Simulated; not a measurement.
# Neighbours in As₂O₃, shell by shell

Arsenolite (As₂O₃), cubic, space group Fd3̄m (No. 227), a = 10.599 Å. This is the relaxed structure, by LDA.

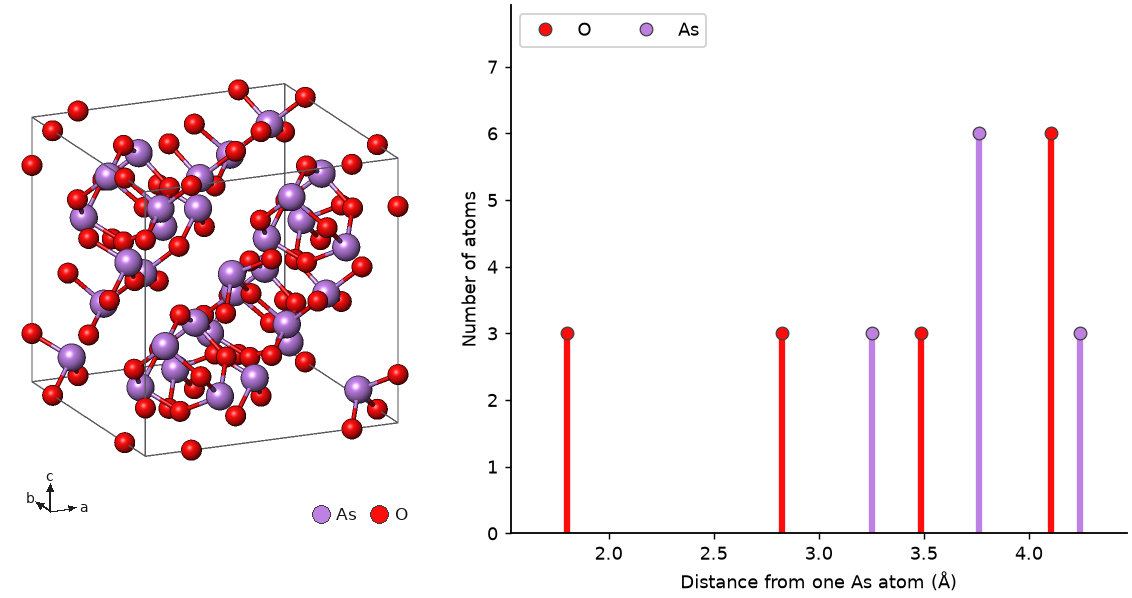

Counting outward from one As, the atoms come in shells: 3 O at 1.80 Å, 3 O at 2.83 Å, 3 As at 3.25 Å and 3 O at 3.48 Å. These are the distances at which a pair distribution function of the crystal peaks. The nearest other As atoms lie 3.25 Å away, 1.80 times as far as the first shell.

| distance (Å) | element | atoms |
| --- | --- | --- |
| 1.804 | O | 3 |
| 2.826 | O | 3 |
| 3.252 | As | 3 |
| 3.484 | O | 3 |
| 3.764 | As | 6 |
| 4.108 | O | 6 |
| 4.243 | As | 3 |

Cost of the run (cell relaxation, LDA, As2O3, 20 atoms, k-mesh 4×4×4, cutoff 420 eV): 54 s of wall time on 8 threads of Arm Neoverse V1, shared host.
